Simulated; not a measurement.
# The substitutional impurity Pb_Al in AlN (P6_3mc) at charge 0, part 2 of 2

Aim: the structure, spin and electronic states of Pb_Al in AlN (P6_3mc) with charge 0. The model is a cell of 72 host atoms with 1 Al taken out and 1 Pb put in.

Plane-wave PAW DFT, r2SCAN; relaxation and single points of a defect supercell.

So far: Starting point; Relaxing the atoms, r2SCAN.

## 2. Relaxing the atoms, r2SCAN (continued)

Level of this step: plane-wave PAW DFT, r2SCAN; relaxation of all atoms of a defect supercell; PAW set soft_1.

Relaxation path:

```
step  energy less that of the first step (eV)  largest force component (eV/Å)
   1                                   0.0000                          9.1983
   2                                  -5.7015                          2.8684
   3                                  -7.1974                          0.3458
   4                                  -7.2510                          0.0824
   5                                  -7.2526                          0.0664
   6                                  -7.2528                          0.0452
   7                                  -7.2535                          0.0040
   8                                  -7.2535                          0.0040
```

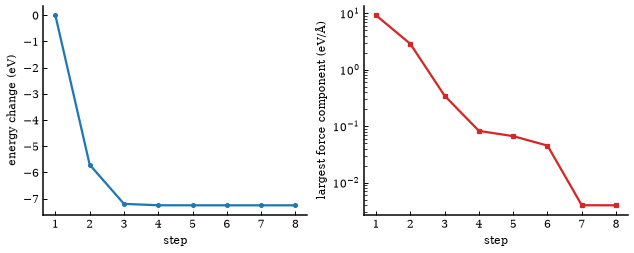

Energy and largest force along the relaxation.

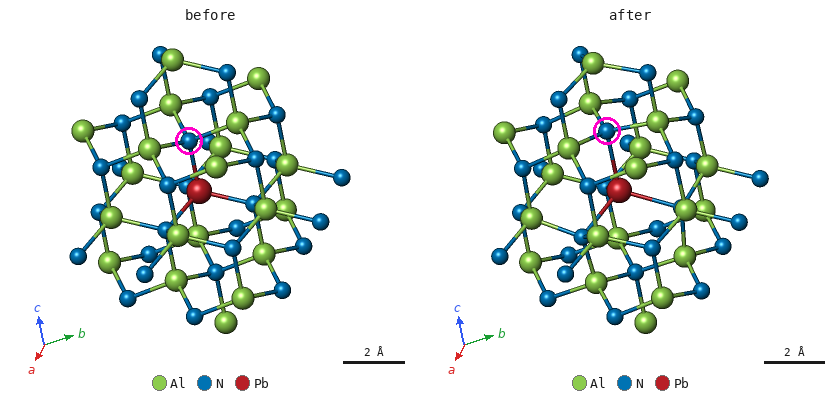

Before and after: the atoms that start within 5 Å of the centre. N40, which moves most, is ringed if it is among them.

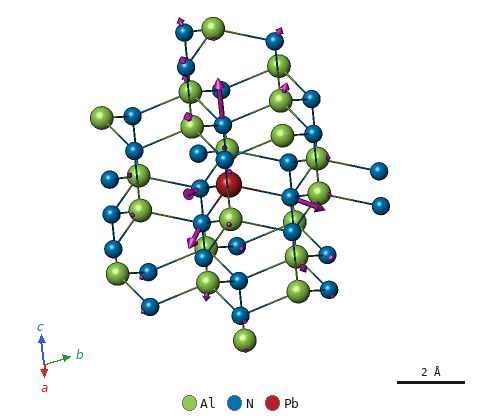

Displacements in the relaxation from the typed sites near the centre, exaggerated, the mean shift taken out; the longest in the cell stands for 0.44 Å.

The atoms that moved most (Å, from the sites as typed, ahead of the random displacement, the mean shift of all atoms taken out):

```
atom      dx      dy      dz  length
 N40   0.003  -0.002   0.437   0.437
 N43   0.004   0.272  -0.138   0.305
 N11  -0.233  -0.139  -0.137   0.304
 N35   0.211  -0.122  -0.131   0.277
Al13  -0.038  -0.023   0.102   0.112
Al45   0.001   0.045   0.102   0.111
Al37   0.039  -0.023   0.102   0.111
Al41   0.002   0.040  -0.090   0.099
```

The largest force component ends at 0.0040 eV/Å, within the tolerance of 0.02 eV/Å. The energy fell by 7.25 eV, counted from the randomly displaced start.

Neighbours of Pb34 at the end:

```
atom  distance (Å)
 N35         2.193
 N11         2.200
 N43         2.200
 N40         2.285
Al45         3.130
Al13         3.131
 N36         3.131
Al42         3.134
Al10         3.135
Al37         3.143
Al66         3.148
 Al2         3.148
Al58         3.155
Al26         3.155
```

## 3. Single point

Defect states can disperse in a cell of this size, so the energy is taken again at a 2×2×2 shifted mesh, on the relaxed structure. This run also reports how far each state near the gap is spread, and the spin density at the nuclei.

The sampling is now a 2×2×2 shifted mesh.

q0_M1.point/input.yaml

```yaml
crystal:
  checkpoint: "../q0_M1.relax.run"
  host: checkpoint
basis:
  ecutwfc: 500
  xc_grid: 2
hamiltonian:
  xc: r2scan
  pseudopotentials: { kind: paw, paw: { folder: soft_1 } }
kpoints:
  mp_grid: { grid: [2, 2, 2], shift: [0.5, 0.5, 0.5] }
magnetization:
  spin_polarized: true
  initial_magnetization: 1
  spin_locking: { lock_magnetization: hard }
scf:
  occupations: { method: fermi_dirac, width: 0.01 }
  max_iter: 60
output:
  forces: true
  eigenvalues: true
  charged_corrections:
    epsilon: [4.49, 4.49, 4.72]
    static_epsilon: [8.15, 8.15, 9.65]
    defect_position: [0.444444, 0.555556, 0.499602]
  eigenstates: { localisation: true }
  populations: true
  efg: {}
  band_densities: [{ bands: [v1, v1] }, { bands: [c1, c1] }]
  write_density: true
  write_potential: true
  volumetric_format: npy
  elf: true
checkpoint:
  read: "../q0_M1.relax.run"
  write: "../q0_M1.point.run"
  compress: false
  write_wavefunctions: false
  write_every: 100000
```

Started as:

```console
$ dft run input.yaml --threads 4 --pin off --max-ram 7536MiB --backend cpu --events-out ev --progress --plain --runs-dir out
```

Numbers of over 12 decimals in the logs are rounded to 6 here.

Output:

```text
[...]
crystal.checkpoint: the structure is that of <dir>, a `relax` run, at its step 8: its result, under r2scan at a charge of 0 e; 72 atoms read, 0 with a starting moment; crystal.structure_sha256 for this input is
Pb: output.efg is read without spin–orbit coupling, which moves field gradients at and beside such atoms by some per cent and up to a factor of two; PAW files take it under magnetization.noncollinear and magnetization.spin_orbit
[...]
Crystal: 72 atoms, lattice volume = 748.907 Å³
Basis set: ecut = 500 eV, 18913 PW (Γ), exchange–correlation on 144×144×150 points (8 copies of the dense FFT grid, shifted against one another)
Bands: 222, of which v1, the nominal top of the filled ones, is band 150 counted from 1 (149 counted from 0)
Symmetry: 1 space group operations
[...]
k-points: 4 of 8 (time reversal used)
[...]
Stability of the state it starts from, as read at its close in the collinear treatment: not read, because the mixer in use, unlike msr1, does not test its closes by its own steps (another_mixer); its run was given moments
Starting moments: Σ|m| = 1 μB on 72 of 72 sites; this step starts from the density that it was given
[...]
SCF iter   9: F=-44800.607179 eV  HF=-44800.607179 eV  |F-HF|=8.95e-10  |Δ(HF+E_count)|=   2.35e-8  Δρ=7.75e-7 (↑7.75e-7 ↓7.57e-7)  dr2=1.38e-8  dr2_τ=1.11e-10  dr2_m=1.18e-10  M=1.000 μB ∫|m|=1.265 μB  ethr=2.87e-11  ⟨swp⟩=8.2  Hψ=9152  notcnv=0
SCF 1 converged in 9 iterations: F = -44800.607179 eV  dr2 = 1.38e-8
[...]
this state was not tested for a lower state beside it, because the mixer in use, unlike msr1, does not test its closes by its own steps (another_mixer; see scf.mixing.algorithm and scf.lower_state_search)
SCF converged after 9 iterations
Magnetization: 1.0000 μB (150.0000 up, 149.0000 down)
Absolute magnetization: 1.2088 μB (∫|ρ↑−ρ↓|, with the PAW one-centre terms)
[...]
Per-site moments (μB) at R_I (Å): [(0.000115438, 0.773932), (-0.000346294, 0.762700), (-0.000688158, 0.778671), [... 69 left out ...]
Free energy (F): -44800.607179 eV
[...]
Internal energy: -44800.607179 eV  (E = F + TS)
E sigma→0 (E₀):  -44800.607179 eV
Fermi energy:    10.375078 (↑ 11.330020, ↓ 8.954895) eV
[...]
--- Forces (eV/Å), atoms counted from 1 ---
  atom   1  Al     0.01974318    -0.02107474    -0.02529696
  atom   2  Al    -0.06714530     0.00792508    -0.03838286
  [... 7 atoms left out ...]
  atom  10  Al    -0.01843198     0.00696242    -0.02744748
  atom  11  N      0.05214491     0.06113747     0.00354946
  [... 14 atoms left out ...]
  atom  26  Al    -0.01809515     0.01181630    -0.02448304
  [... 7 atoms left out ...]
  atom  34  Pb    -0.00277375     0.00148608    -0.00968961
  atom  35  N      0.05156165    -0.03223749     0.03578227
  atom  36  N     -0.04569040     0.02405598     0.01960541
  [... 3 atoms left out ...]
  atom  40  N     -0.03028199     0.02255179     0.03986306
  [... 2 atoms left out ...]
  atom  43  N     -0.02873271    -0.07298911     0.00738141
  [... 14 atoms left out ...]
  atom  58  Al    -0.01854363     0.01046101    -0.02414779
  [... 14 atoms left out ...]
  max |Σ_I F_I| component: 4.05e-3 eV/Å
--- PAW observables at the nuclei: V_zz in 10²¹ V/m², potentials from the cell's mean, atoms counted from 1 ---
  [... 2 lines on atoms farther from the defect left out ...]
  atom   2  Al V_zz =    +0.942049   η = 0.9042   by run symmetry: allowed
            electrostatic potential = -1231.571624 V   contact ρ = 10108.327425 e/Å³   contact ρ_s (e/Å³): all electrons -0.027044, valence -0.026272
  [... 14 lines on atoms farther from the defect left out ...]
  atom  10  Al V_zz =    +0.958741   η = 0.7792   by run symmetry: allowed
[...]
atom  11  N  V_zz =    +2.597444   η = 0.0695   by run symmetry: allowed
[...]
atom  26  Al V_zz =    +0.950196   η = 0.7088   by run symmetry: allowed
[...]
atom  34  Pb V_zz =    +9.113752   η = 0.0395   by run symmetry: allowed
[...]
atom  35  N  V_zz =    +2.607518   η = 0.0613   by run symmetry: allowed
[...]
atom  36  N  V_zz =    -0.037795   η = 0.6334   by run symmetry: allowed
[...]
atom  40  N  V_zz =    +1.880842   η = 0.0238   by run symmetry: allowed
[...]
atom  43  N  V_zz =    +2.596120   η = 0.0693   by run symmetry: allowed
[...]
atom  58  Al V_zz =    +0.950806   η = 0.7067   by run symmetry: allowed
[...]
--- Band table (eV; the first three rows and the last of 8) ---
[...]
[... further k-points left out ...]
--- Löwdin populations: 72 sites ---
  site symbol       q [e]    m [muB]
     0     Al      1.8600     0.0005
     1     Al      1.8720    -0.0015
  [... 7 atoms left out ...]
     9     Al      1.8725    -0.0017
    10      N      6.0139     0.1737
  [... 14 atoms left out ...]
    25     Al      1.8714    -0.0014
  [... 7 atoms left out ...]
    33     Pb     12.9351     0.1950
    34      N      6.0145     0.1584
    35      N      6.0610    -0.0031
  [... 3 atoms left out ...]
    39      N      6.0210     0.2309
  [... 2 atoms left out ...]
    42      N      6.0139     0.1742
  [... 14 atoms left out ...]
    57     Al      1.8715    -0.0014
  [... 14 atoms left out ...]
  spilling = 0.008318 (of n_electrons = 299.000000)
--- Band densities, each state counted as filled ---
  window                                       electrons  max residual (eV)  cut levels
  bands: [v1, v1]                    1.000000 + 1.000000             4.0e-4           0
  bands: [c1, c1]                    1.000000 + 1.000000             2.3e-4           0
```

Run time: 3.7 min. Hardware: 4 threads of Arm Neoverse V1, shared host; peak memory 4.7 GiB.

Under r2SCAN at a 2×2×2 shifted mesh the largest force component on this structure is 0.07 eV/Å.

From eigenstates.tsv, first k-point; energies on the run's zero. The participation number counts the atoms that a state is spread over, of 72; bands count from 0.

```
spin  band  energy (eV)  occupation  participation  largest share on  share
down   143        6.780        1.00           28.5               N43   0.10
down   144        6.792        1.00           34.3               N11   0.08
down   145        6.882        1.00           38.9               N60   0.04
down   146        6.967        1.00           38.1                N4   0.06
down   147        7.040        1.00           16.0               N35   0.16
down   148        7.191        1.00           17.3               N40   0.18
down   149       10.828        0.00            7.4              Pb34   0.23
down   150       12.866        0.00           23.8              Pb34   0.14
down   151       13.032        0.00           25.4              Pb34   0.14
down   152       13.263        0.00           62.8              Pb34   0.04
down   153       13.340        0.00           64.7               Al1   0.03
  up   144        6.724        1.00           38.1               N51   0.05
  up   145        6.868        1.00           38.0               N28   0.05
  up   146        6.904        1.00           34.8               N35   0.07
  up   147        6.920        1.00           38.8                N4   0.05
  up   148        7.051        1.00           35.8               N40   0.07
  up   149       10.037        1.00            7.1              Pb34   0.23
  up   150       12.678        0.00           17.7              Pb34   0.18
  up   151       12.848        0.00           16.5              Pb34   0.19
  up   152       13.224        0.00           60.5              Pb34   0.04
  up   153       13.316        0.00           65.8               Al1   0.03
  up   154       13.465        0.00           65.3              Al22   0.03
```

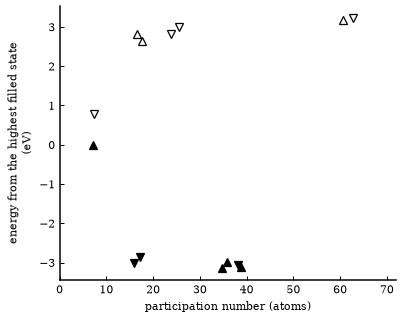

States next to the filling edge at the first k-point: energy against spread. Filled marks are occupied, open marks empty; triangles up and down are the spins.

Under r2SCAN at the first k-point of a 2×2×2 shifted mesh, the highest filled state is spin up, spread over 7 of 72 atoms, and the lowest empty one, 0.79 eV above it, is spin down, spread over 7 of 72 atoms.

Löwdin populations of the atoms near the centre, and their excess over far atoms of the same element, which can also hold differences between inequivalent host sites (the log counts sites from 0):

```
atom  distance from the centre (Å)  electrons  excess
Pb34                          0.06     12.935       -
 N35                          2.16      6.014  -0.059
 N11                          2.19      6.014  -0.059
 N43                          2.19      6.014  -0.059
 N40                          2.34      6.021  -0.052
 N36                          3.08      6.061  -0.012
Al26                          3.14      1.871   0.011
 Al2                          3.14      1.872   0.011
```

The largest moments in the atoms' spheres: N40 0.18, N43 0.14, N11 0.14, N35 0.13, Pb34 0.09, N51 0.01 μB.

Contact couplings A = (2/3) μ0 ge μB gN μN ρs / (2S h), for each element's most abundant magnetic isotope:

```
atom  isotope  distance from the centre (Å)  contact spin density (e/Å³)  A (MHz)
Pb34    207Pb                          0.06                          191  26861.9
 N40      14N                          2.34                         1.10     52.6
 N43      14N                          2.19                        0.827     39.6
 N11      14N                          2.19                        0.826     39.6
 N35      14N                          2.16                        0.791     37.9
Al37     27Al                          3.18                      -0.0557     -9.6
Al45     27Al                          3.18                      -0.0554     -9.6
Al13     27Al                          3.18                      -0.0554     -9.6
Al42     27Al                          3.15                      -0.0333     -5.8
Al10     27Al                          3.15                      -0.0333     -5.7
```

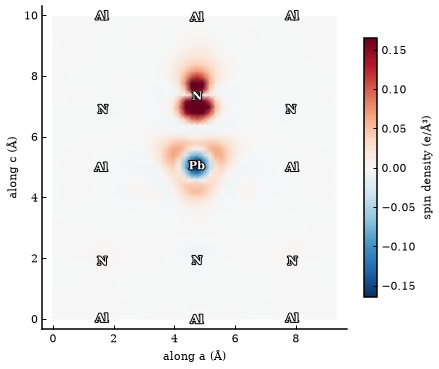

Spin density in the ac plane at fractional y = 0.556, through the centre, with atoms of Al and N and Pb within 0.45 Å of it.

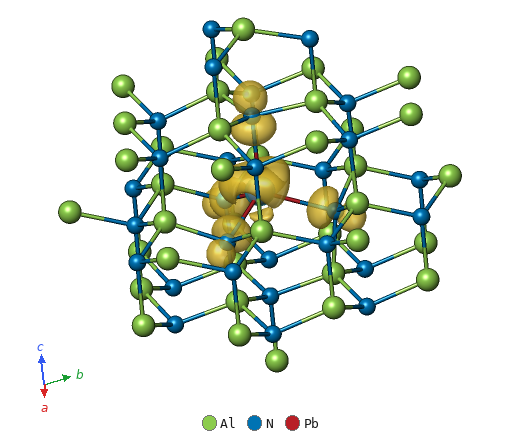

Surfaces of spin density = ±0.043 e/Å³, which hold about 50 % of the integral of its size. The two colours are the two signs. Atoms within 5.5 Å of the centre are drawn.

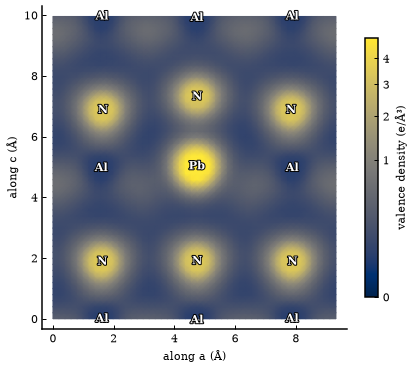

Valence density in the ac plane at fractional y = 0.556, through the centre, with atoms of Al and N and Pb within 0.45 Å of it. It is the smooth field of the valence electrons, not physical close to the nuclei. The colour scale is stretched toward low values.

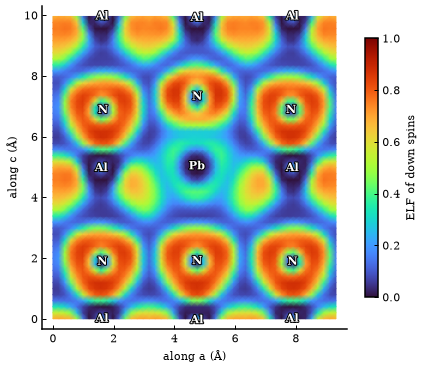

ELF of down spins in the ac plane at fractional y = 0.556, through the centre, with atoms of Al and N and Pb within 0.45 Å of it. It is the smooth field of the valence electrons, not physical close to the nuclei.

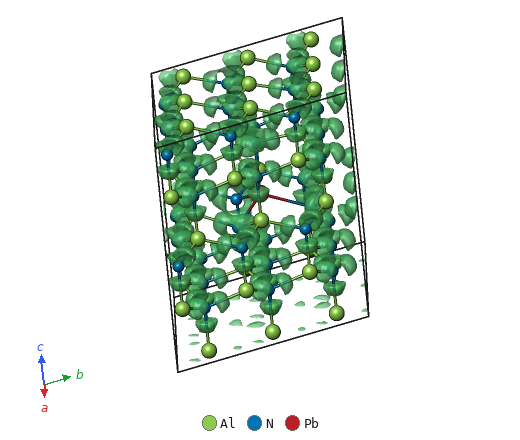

Surface of ELF of down spins = 0.83.

From the caveats of place-levels on the r2SCAN run of this state at a 2×2×2 shifted mesh, each cut to its opening words:

- charge 0 (1 μB): its displacements don't fall off away from the defect: farther atoms stand 0.022 Å off the host's places
- charge 0 (1 μB): flagged: stability check not made

## 4. Outcome

```
charge                                                                 : 0
total moment                                                           : 1.00 μB, locked in the input
energy gained in the first finished relaxation of this state as set up : 7.25 eV, from the randomly displaced start
largest displacement from the ideal sites                              : 0.44 Å
neighbours of Pb34                                                     : N 2.19, N 2.20, N 2.20, N 2.28, Al 3.13, Al 3.13, N 3.13, Al 3.13, Al 3.13, Al 3.14, Al 3.15, Al 3.15, Al 3.16, Al 3.16 Å
move of Pb34 off its site                                              : 0.05 Å
highest filled state at the first k-point                              : spin up, spread over 7 of 72 atoms
lowest empty state at the first k-point                                : 0.79 eV above it, spin down, spread over 7 of 72 atoms
largest moment in an atom's sphere                                     : 0.18 μB on N40
largest contact hyperfine coupling                                     : 26862 MHz (207Pb, Pb34)
```

**Reading.** At charge 0 the cell relaxes by 7.25 eV from its start (a figure that depends in part on that start) in its first finished relaxation; after the last one (r2SCAN) atoms stand up to 0.44 Å from the ideal sites; at the first k-point the highest filled state is spread over 7 of 72 atoms and the lowest empty one lies 0.79 eV above it. place-levels (r2SCAN) holds charge 0 at 1 μB, and puts (+1/0) at 2.85 eV and (0/−1) at 3.13 eV above the valence top, with a gap of 4.88 eV. The energy fell by 7.254 eV from the randomly displaced start; against the sites as typed, N40 ends farthest off, by 0.44 Å, once the mean shift is taken out. Limits: r2SCAN makes the gap too small and tends to spread out bound carriers; spin–orbit coupling, which can matter with heavy atoms, is left out.

[Logs are printed without paths, hosts, clocks, repeated set-up lines and the standing remarks that a program may print on its own settings, such as how far it seeks lower states.]

[Hosts, paths, dates, database ids (printed as entryN), source tags and the programs' standing remarks are cut or masked in the printed files.]

[A defect's name tells the site on which it was built; relaxed atoms can leave that site.]

[For some hosts the program warned that the k-mesh of the response run may be too coarse for force constants and the static dielectric constant; such warnings are not shown here.]
